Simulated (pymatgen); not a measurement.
# Replacing Ba by Mg in BaC₂: what the powder lines tell

BaC₂ (space group C2/c, No. 15), a = 7.661 Å, b = 4.777 Å, c = 8.341 Å and β = 110.2° (computed by DFT). Kinematic patterns for Cu Kα radiation (1.5418 Å), with 20 %, 30 % and 50 % of the Ba atoms replaced at random by Mg. Each pattern is scaled to its strongest line.

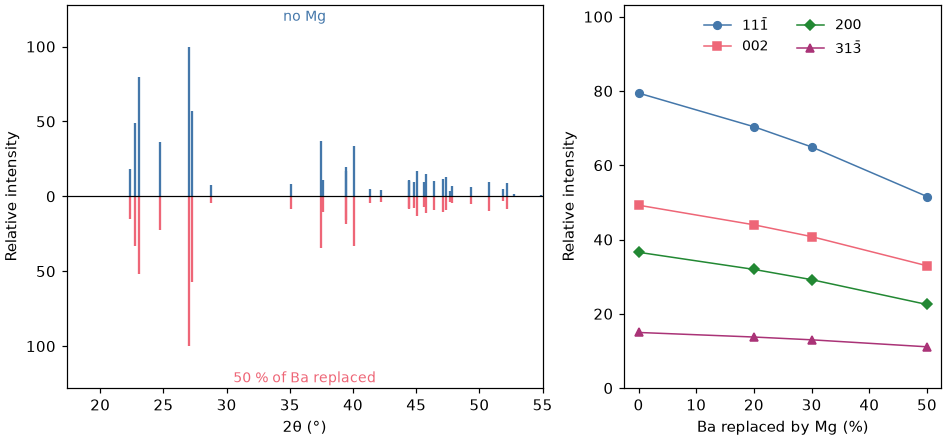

(111̄) at 23.06° changes most, from 79 % of the strongest line to 52 %. Mg has 12 electrons, Ba 56, so the site scatters X-rays less strongly, and lines in which it adds to or cancels the other atoms grow or fade. The cell was kept fixed, so the lines stay where they are; in a real solid solution the lattice constants would change too and shift them. The run says nothing on whether this crystal structure is the stable one.

Wall times of the underlying runs (pymatgen, X-ray powder pattern, BaC2): 4 runs, 1.1 to 1.2 s each, on 1 thread of Arm Neoverse V2, shared host.
